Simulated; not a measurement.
**Collinear magnetic orders of MnO (Manganosite)**

Does MnO (Manganosite) prefer parallel or opposed moments?

Main program and level: unnamed code; PBE with U = 4 eV on Mn d; plane-wave spin-polarised DFT, collinear, default PAW files, self-consistent single point.

In doubt: couplings from runs with rigid moments are approximate, which bears on exchange couplings and what follows from them.

**1. The structure**

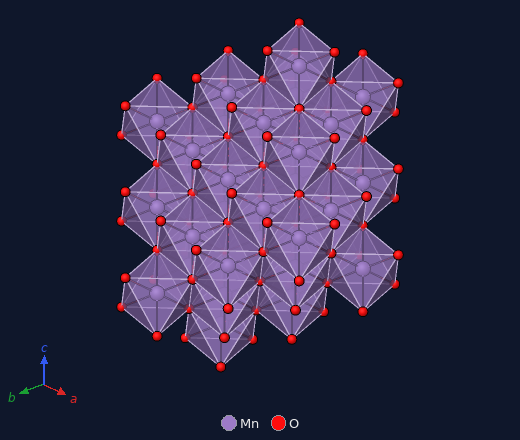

The cell as given, from a free direction (manganese light purple, oxygen red). 1×2×2 cells are drawn. This picture shows the conventional cell, with its axes. Some periodic images of atoms are drawn too.

**2. Run 1 (ferro +)**

The first start has every moment pointing the same way.

input.yaml

```yaml
crystal:
  lattice:
    - [0.0, 2.223, 2.223]
    - [2.223, 0.0, 2.223]
    - [2.223, 2.223, 0.0]
  atoms:
    - { symbol: Mn, position: [0.0, 0.0, 0.0], spin: 4.5 }
    - { symbol: O, position: [0.5, 0.5, 0.5] }
magnetization:
  spin_polarized: true
kpoints:
  mp_grid: { grid: [10, 10, 10] }
hamiltonian:
  xc: pbe
  hubbard: { sites: [{ species: Mn, l: d, u_eff: 4.0 }] }
scf:
  occupations: { method: fermi_dirac, width: 0.05 }
  lower_state_search: "off"
checkpoint:
  write: ground.run
  compress: false
  write_wavefunctions: false
  write_every: 100000
```

Run with:

```sh
$ dft run input.yaml --threads 2 --pin off --max-ram 5120MiB --backend cpu --events-out ev --progress --plain --runs-dir out
```

Numbers of over 12 decimals in the logs are rounded to 6 here.

The program printed:

```text
Mn: projections on atomic orbitals take those of the free atom [Ne] 3s2 3p6 3d5 4s2, of charge +0.00 (hamiltonian.pseudopotentials.projection_atoms); the dataset's partial waves leave at most 9.0e-7 of an orbital's norm unspanned inside its sphere
O: projections on atomic orbitals take those of the free atom [He] 2s2 2p4, of charge +0.00 (hamiltonian.pseudopotentials.projection_atoms); the dataset's partial waves leave at most 1.9e-8 of an orbital's norm unspanned inside its sphere
Engine: dft, x86_64-unknown-linux-gnu
Pseudopotentials: kind: paw
Pseudopotential: Mn, paw, valence charge 15, recommended cutoff 420 eV (normal), Mn.paw
Pseudopotential: O, paw, valence charge 6, recommended cutoff 420 eV (normal), O.paw
Functional definition: PBE
  parameter kappa = 0.804
  parameter beta = 0.066725
  exchange = pbe_x(kappa = kappa, mu = beta*pi^2/3)
  correlation = pbe_c(beta = beta)
Crystal: 2 atoms, lattice volume = 21.971 Å³
Basis set: ecut = 420 eV, 411 PW (Γ)
Bands: 17, of which v1, the nominal top of the filled ones, is band 11 counted from 1 (10 counted from 0)
Symmetry: 48 space group operations
Space group: Fm-3m (ITA 225), of the structure as read, at distance tolerance 2.8e-5 Å
Magnetic group: BNS 225.116 (UNI 1618), of the structure as read, at distance tolerance 2.8e-5 Å
k-points: 47 of 1000
Non-local potential: Mn, projectors of the file, l = 0: 3, l = 1: 2, l = 2: 3, l = 3: 1
Non-local potential: O, projectors of the file, l = 0: 2, l = 1: 2, l = 2: 1
PAW form: soft (Blöchl's): semilocal exchange-correlation on the pseudo side does not see the compensation charge
PAW one-centre angular grid: Mn, 590 points (default); XC on 64 Gauss nodes
PAW one-centre angular grid: O, 110 points (default); XC on 64 Gauss nodes
Initial density: superposition of atomic densities (chi_scale 0.1, normalization cell, long waves kept (reshape's long-wave potential 0.00 eV rms))
Starting moments: Σ|m| = 4.5 μB on 1 of 2 sites
Initial wavefunctions: pseudopotential atomic-orbital guess
Functional: x = pbe(κ = 0.804, μ = 0.219515), c = pbe(β = 0.066725)
SCF iter   1: F=—  HF=-4466.735552 eV  |F-HF|=—  |Δ(HF+E_count)|=         —  Δρ=1.27e-1 (↑1.27e-1 ↓6.78e-2)  dr2=5.27e0  dr2_m=6.00e-1  M=4.953 μB ∫|m|=4.953 μB  β_m=0.30  ethr=3.10e-3  ⟨swp⟩=3.7  Hψ=6491  notcnv=0
preconditioner: auto → none  [metal: Δε(μ)=0.030 eV  Ē_g=13.879 eV  σ=0.050 eV  W_gap=0.14  n_scr=8 (ndim 8)  ℏωp=28.6 eV  f_vac=0.000  D(μ)=0.48/eV (n_scr^D=0)  sad-step TF]
SCF iter   2: F=—  HF=-4465.740761 eV  |F-HF|=—  |Δ(HF+E_count)|=   9.95e-1  Δρ=7.25e-2 (↑7.25e-2 ↓2.40e-2)  dr2=1.04e0  dr2_m=3.18e-1  M=5.000 μB ∫|m|=5.000 μB  β_m=0.30  ethr=3.10e-3  ⟨swp⟩=2.5  Hψ=3558  notcnv=0  defer=146
Mixer restart at iter 2: flushing history
spin-set hold released at iteration 2 (the charge has settled, or the pull on large starting moments outlasts its swing): the magnetisation degrees of freedom join the quasi-Newton model from the next iteration; the mixer history was flushed
SCF iter   3: F=—  HF=-4465.505496 eV  |F-HF|=—  |Δ(HF+E_count)|=   2.35e-1  Δρ=3.24e-2 (↑3.24e-2 ↓1.97e-2)  dr2=1.57e-1  dr2_m=1.04e-1  M=5.000 μB ∫|m|=5.000 μB  β_m=0.38  ethr=3.10e-3  ⟨swp⟩=3.1  Hψ=3135  notcnv=0  defer=144
SCF iter   4: F=—  HF=-4465.507989 eV  |F-HF|=—  |Δ(HF+E_count)|=   2.49e-3  Δρ=1.40e-2 (↑1.40e-2 ↓1.36e-2)  dr2=4.05e-2  dr2_m=2.33e-2  M=5.000 μB ∫|m|=5.000 μB  β_m=0.42  ethr=7.48e-4  ⟨swp⟩=2.4  Hψ=2691  notcnv=0  defer=144
SCF iter   5: F=—  HF=-4465.514336 eV  |F-HF|=—  |Δ(HF+E_count)|=   6.35e-3  Δρ=5.03e-3 (↑3.46e-3 ↓5.03e-3)  dr2=2.81e-3  dr2_m=2.59e-3  M=5.000 μB ∫|m|=5.000 μB  β_m=0.47  ethr=1.93e-4  ⟨swp⟩=2.6  Hψ=2488  notcnv=0  defer=144
SCF iter   6: F=—  HF=-4465.518198 eV  |F-HF|=—  |Δ(HF+E_count)|=   3.86e-3  Δρ=1.08e-3 (↑2.72e-4 ↓1.08e-3)  dr2=1.76e-4  dr2_m=6.91e-5  M=5.000 μB ∫|m|=5.000 μB  β_m=0.74  ethr=1.34e-5  ⟨swp⟩=2.0  Hψ=2684  notcnv=0  defer=144
SCF iter   7: F=—  HF=-4465.518411 eV  |F-HF|=—  |Δ(HF+E_count)|=   2.13e-4  Δρ=1.47e-4 (↑1.04e-4 ↓1.47e-4)  dr2=1.18e-5  dr2_m=9.66e-7  M=5.000 μB ∫|m|=5.000 μB  β_m=0.72  ethr=8.39e-7  ⟨swp⟩=2.5  Hψ=2205  notcnv=0  defer=144
SCF iter   8: F=—  HF=-4465.518417 eV  |F-HF|=—  |Δ(HF+E_count)|=   6.10e-6  Δρ=2.43e-5 (↑2.43e-5 ↓1.38e-5)  dr2=3.59e-8  dr2_m=6.14e-8  M=5.000 μB ∫|m|=5.000 μB  β_m=0.86  ethr=4.76e-10  ⟨swp⟩=2.0  Hψ=4425  notcnv=0
SCF iter   9: F=-4465.518417 eV  HF=-4465.518417 eV  |F-HF|=2.56e-10  |Δ(HF+E_count)|=   1.26e-7  Δρ=3.21e-6 (↑2.39e-6 ↓3.21e-6)  dr2=2.51e-9  dr2_m=9.31e-10  M=5.000 μB ∫|m|=5.000 μB  ethr=1.71e-10  ⟨swp⟩=1.0  Hψ=4393  notcnv=0
SCF 1 converged in 9 iterations: F = -4465.518417 eV  dr2 = 2.51e-9
  greatest PAW one-centre occupation: 1.004 electrons in one spin orbital (limit 2), on the Mn atom at site 0 (counted from 0), in its partial waves of l = 1
SCF converged after 9 iterations
Magnetization: 5.0000 μB (13.0000 up, 8.0000 down)
Absolute magnetization: 5.0000 μB (∫|ρ↑−ρ↓|, with the PAW one-centre terms)
Spin contamination: 0.0051 ħ² per cell (⟨S²⟩ above its minimum at these occupations)
Per-site moments (μB) at R_I (Å): [(4.278610, 0.9169875), (0.179365, 0.9169875)]
Free energy (F): -4465.518417 eV
Harris-Foulkes:  -4465.518417 eV  (|F-HF|=2.56e-10)
Internal energy: -4465.518203 eV  (E = F + TS)
E sigma→0 (E₀):  -4465.518310 eV
Entropy (-TS):   -0.000214 eV (-0.107 meV/atom)
Fermi energy:    12.949159 eV
--- Per-component energies (eV) ---
  E_band       = -256.690656
  E_kinetic    = 473.871509
  E_local      = -2231.776778  (includes V_loc(G=0)·N_el)
  E_nonlocal   = 303.707264
  E_hartree    = 894.688322
  E_xc         = -184.683787
  E_vxc        = -235.926844  (∫ρ·V_xc dr)
  E_hubbard    = 0.525815  (on-site DFT+U / exact-exchange correction)
  E_vhub       = -9.452312  (the Hubbard potential's part of the band-sum identity)
  E_paw        = -1466.360444  (= ΣΔE_a)
  E_vpaw       = -346.494375  (= ΣTr[D̂ρ^β])
  E_aug_tail   = 0.002416  (compensation charges beyond the density's cutoff)
  E_ewald      = -2255.492519
  E_smearing   = -0.000214  (= −TS)
  E_closure    = 0.000000  (closes the sum)
  Σ components = -4465.518417   (vs F -4465.518417, Δ=0.00e0)
Occupation matrices written to <dir>
```

Run time: 2.4 s. Hardware: 2 threads of Intel Xeon Platinum 8488C (Sapphire Rapids), shared host; peak memory 0.34 GiB; 3.4 s of CPU time.

In the SCF lines HF is the Harris–Foulkes energy and dr2 the Hartree energy of the density residual, in eV; the loop may stop once dr2 is under the threshold and the program's other checks hold. Hψ counts applications of the Hamiltonian.

Site moment by atom:

```csv
atom,site moment (μB)
Mn1,4.28
O2,0.18
```

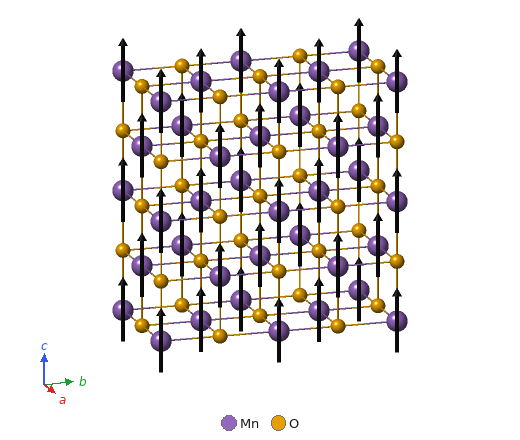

Site moment as arrows, the longest 4.28 μB. Up and down stand for the sign. Arrows give size and sign along the axis of quantisation, drawn up and down the page. 1×2×2 conventional cells are drawn. Some periodic images of atoms are drawn too.

The run ends ferromagnetic, with moments up to 4.28 μB.

**3. Start 2: antiferro q=(0,0,1/2) +−**

Wavevectors q are in fractions of the reciprocal vectors of the first cell as typed.

Now an order with opposed moments, at the same cutoff and smearing.

This order needs a doubled cell of 4 atoms.

input.yaml, the sections that differ from step 2:

```yaml
crystal:
  lattice:
    - [0.0, 2.223, 2.223]
    - [2.223, 0.0, 2.223]
    - [4.446, 4.446, 0.0]
  atoms:
    - { symbol: Mn, position: [0.0, 0.0, 0.0], spin: 4.5 }
    - { symbol: Mn, position: [0.0, 0.0, 0.5], spin: -4.5 }
    - { symbol: O, position: [0.5, 0.5, 0.25] }
    - { symbol: O, position: [0.5, 0.5, 0.75] }
kpoints:
  mp_grid: { grid: [10, 10, 5] }
output:
  write_density: true
  write_potential: true
  elf: true
  volumetric_format: npy
# magnetization, hamiltonian, scf, checkpoint: as in step 2
```

The program printed:

```text
[...]
Crystal: 4 atoms, lattice volume = 43.942 Å³
Basis set: ecut = 420 eV, 845 PW (Γ)
Bands: 31, of which v1, the nominal top of the filled ones, is band 21 counted from 1 (20 counted from 0)
Symmetry: 12 space group operations
[...]
k-points: 58 of 500
[...]
Starting moments: Σ|m| = 9 μB on 2 of 4 sites
Starting magnetic order: antiferromagnet; a translation exchanges its spin sublattices: spin-degenerate at every k-point
[...]
the translation (0, 0, 0.5) carries every atom to within crystal.symmetry.tolerance of an atom of its element with the starting moment reversed, but both spin channels are solved: the dense FFT box has an odd point count along it
SCF iter   1: F=—  HF=-8933.786814 eV  |F-HF|=—  |Δ(HF+E_count)|=         —  Δρ=1.01e-1 (↑1.01e-1 ↓1.01e-1)  dr2=1.17e1  dr2_m=8.22e-1  M=-0.000 μB ∫|m|=9.015 μB  β_m=0.30  ethr=3.10e-3  ⟨swp⟩=4.5  Hψ=12561  notcnv=0  defer=1
[...]
SCF iter   9: F=-8931.190171 eV  HF=-8931.190171 eV  |F-HF|=5.35e-8  |Δ(HF+E_count)|=   4.80e-8  Δρ=5.31e-6 (↑4.91e-6 ↓5.31e-6)  dr2=5.31e-8  dr2_m=1.56e-9  M=-0.000 μB ∫|m|=9.460 μB  ethr=3.24e-11  ⟨swp⟩=1.8  Hψ=10901  notcnv=0
SCF 1 converged in 9 iterations: F = -8931.190171 eV  dr2 = 5.31e-8
[...]
SCF converged after 9 iterations
Magnetization: -0.0000 μB (21.0000 up, 21.0000 down)
Absolute magnetization: 9.4611 μB (∫|ρ↑−ρ↓|, with the PAW one-centre terms)
[...]
Per-site moments (μB) at R_I (Å): [(4.236707, 0.9169875), (-4.236717, 0.9169875), (-3.7019576637835035e-6, 0.9169875), (-3.7019576635446893e-6, 0.9169875)]
Free energy (F): -8931.190171 eV
[...]
Internal energy: -8931.190171 eV  (E = F + TS)
E sigma→0 (E₀):  -8931.190171 eV
Fermi energy:    12.725185 eV
[...]
--- Band table (eV; the first three rows and the last of 116) ---
  k-point 0 ↑: bands = [... 17 lower, 10.1499, 10.1513, 11.1775, 11.1775, 13.5765, 16.5446, 16.6274, 16.6274, ... 6 higher]
  k-point 1 ↑: bands = [... 17 lower, 9.8718, 9.8718, 11.4469, 11.4469, 14.2496, 16.3572, 16.6086, 16.6086, ... 6 higher]
  k-point 2 ↑: bands = [... 17 lower, 9.5408, 9.5408, 11.7579, 11.7579, 15.4533, 16.0955, 16.5773, 16.5773, ... 6 higher]
  k-point 57 ↓: bands = [... 17 lower, 9.5386, 9.9027, 10.9540, 11.3921, 16.6641, 16.7957, 17.0491, 17.3862, ... 6 higher]
Occupation matrices written to <dir>
```

Elapsed: 4.1 s, on 2 threads; peak memory 0.49 GiB; 7.7 s of CPU time.

Site moment by atom:

| atom | site moment (μB) |
| --- | --- |
| Mn1 | 4.24 |
| Mn2 | -4.24 |
| O3 | 0.00 |
| O4 | 0.00 |

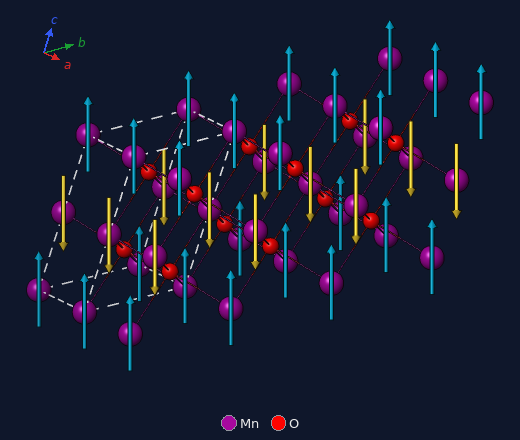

Site moment as arrows, the longest 4.24 μB. Up and down stand for the sign. Arrows give size and sign along the axis of quantisation, drawn up and down the page. The two directions have two colours. Bonds to atoms that aren't drawn are left out. 2×3×1 cells are drawn. Some periodic images of atoms are drawn too.

The run ends antiferromagnetic, with moments up to 4.24 μB, 38.3 meV an atom below the first run in free energy.

**4. Start 3: antiferro q=(0,1/2,1/2) +−**

The density is converged from the given moments; the state reached depends on that start.

This order needs a doubled cell of 4 atoms.

This run holds the same structure in another cell (b 3.144 → 6.288 Å, c 6.288 → 5.445 Å, α 60.0 → 30.0°, β 60.0 → 54.7°).

input.yaml, the sections that differ from step 3:

```yaml
crystal:
  lattice:
    - [0.0, 2.223, 2.223]
    - [4.446, 0.0, 4.446]
    - [4.446, 2.223, 2.223]
  atoms:
    - { symbol: Mn, position: [0.0, 0.0, 0.0], spin: 4.5 }
    - { symbol: Mn, position: [0.0, 0.5, 0.0], spin: -4.5 }
    - { symbol: O, position: [0.5, 0.0, 0.5] }
    - { symbol: O, position: [0.5, 0.5, 0.5] }
kpoints:
  mp_grid: { grid: [10, 5, 10] }
# magnetization, hamiltonian, scf, checkpoint: as in step 3
# output: removed
```

The program printed:

```text
[...]
Absolute magnetization: 9.6639 μB (∫|ρ↑−ρ↓|, with the PAW one-centre terms)
[...]
Per-site moments (μB) at R_I (Å): [(4.266427, 0.9169875), (-4.266427, 0.9169875), (-0.058772, 0.9169875), (0.058772, 0.9169875)]
Free energy (F): -8931.149207 eV
[...]
Internal energy: -8931.149198 eV  (E = F + TS)
E sigma→0 (E₀):  -8931.149203 eV
Entropy (-TS):   -0.000009 eV (-0.002 meV/atom)
Fermi energy:    13.205142 eV
[...]
Occupation matrices written to <dir>
[key lines of the parts left out:]
SCF converged after 9 iterations
Magnetization: 0.0000 μB (21.0000 up, 21.0000 down)
```

Run time: 3.5 s. Hardware: 2 threads; peak memory 0.47 GiB; 5.4 s of CPU time.

Site moment by atom:

```csv
atom,site moment (μB)
Mn1,4.27
Mn2,-4.27
O3,-0.06
O4,0.06
```

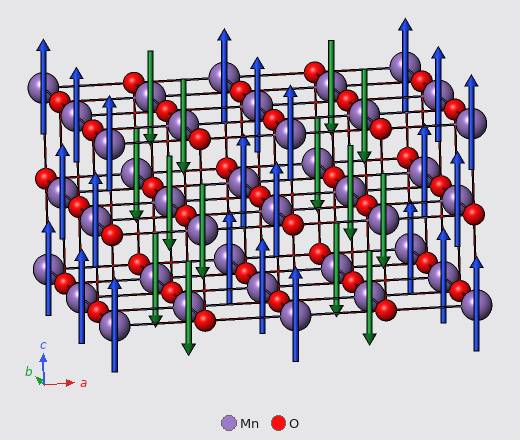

Site moment as arrows, the longest 4.27 μB. Up and down stand for the sign. Arrows give size and sign along the axis of quantisation, drawn up and down the page. The two directions have two colours. 2×2×1 conventional cells are drawn. Some periodic images of atoms are drawn too.

The run ends antiferromagnetic, with moments up to 4.27 μB, 28.1 meV an atom below the first run in free energy.

**5. Ranking**

Lowest of the starts tried; no proof of the ground state. Ranking, by row:

| typed order | final state | order kept | energy over the lowest (meV an atom) | energy (meV a magnetic atom) | largest moment (μB) | net moment (μB a cell) | atoms |
| --- | --- | --- | --- | --- | --- | --- | --- |
| antiferro q=(0,0,1/2) +- | antiferromagnetic | yes | 0 | 0 | 4.237 | 0 | 4 |
| antiferro q=(0,1/2,1/2) +- | antiferromagnetic | yes | 10.24 | 20.48 | 4.266 | 0 | 4 |
| ferro + | ferromagnetic | yes | 38.33 | 76.67 | 4.279 | 5 | 2 |

**6. Check by the couplings**

Couplings from a run on the lowest state (rigid moments), the nearest shells, then any above a tenth of the largest J:

| pair | distance (Å) | mean J (meV) | range within the shell (meV) |
| --- | --- | --- | --- |
| Mn–Mn | 3.14 | -3.86 | 0.16 |
| Mn–Mn | 4.45 | -3.42 | 0 |
| Mn–Mn | 5.45 | -0.0204 | 0.0078 |
| Mn–Mn | 6.29 | -0.124 | 0.0064 |
| Mn–Mn | 7.03 | -0.0485 | 0 |
| Mn–Mn | 7.70 | -0.00740 | 0 |
| Mn–Mn | 8.32 | -0.00152 | 0 |
| Mn–Mn | 8.89 | 0.00597 | 0 |

With E = −Σ J e·e over ordered pairs, summed pair by pair out to 9.43 Å, the orders cost (meV a magnetic atom):

```csv
typed order,self-consistent,from the couplings
"antiferro q=(0,0,1/2) +-",0.0,0.0
"antiferro q=(0,1/2,1/2) +-",20.5,26.2
ferro +,76.7,90.4
```

**7. Outcome**

```yaml
lowest_state_found: antiferromagnetic (typed antiferro q=(0,0,1/2) +−)
largest_site_moment_in_that_state: 4.24 μB
net_moment_a_cell_in_that_state: 0 μB
next_state: antiferromagnetic, 20.5 meV a magnetic atom higher
```

In words: Of the runs that finished, the antiferromagnetic state from the start «antiferro q=(0,0,1/2) +−» lies lowest, with moments up to 4.24 μB, 20 meV a magnetic atom below the next, another antiferromagnetic state. The moments on Mn change by no more than 1 % between the orders, so they keep their size. The couplings rank the orders as the self-consistent runs do; the largest miss is 13.7 meV, on an order at 76.7 meV.

To bear in mind: Only 3 distinct end states were reached, which is no proof of the ground state: further patterns and wavevectors are not in the ranking. The cell is a database entry; whether it is the phase that this substance takes at low temperature was not checked, so the results belong to this structure alone. The program's own search for lower states was off in the run that this rests on.

[Logs and program files are shortened in this print: banners, set-up blocks, solver, clock and traceback lines can be left out without a mark of their own.]

[Logs are printed without paths, hosts, clocks, repeated set-up lines and the standing remarks that a program may print on its own settings, such as how far it seeks lower states.]

[Hosts, paths, dates, database ids (printed as entryN), source tags and the programs' standing remarks are cut or masked in the printed files.]

[Where a cell is said to come from a database of computed structures, the database is the Materials Project.]
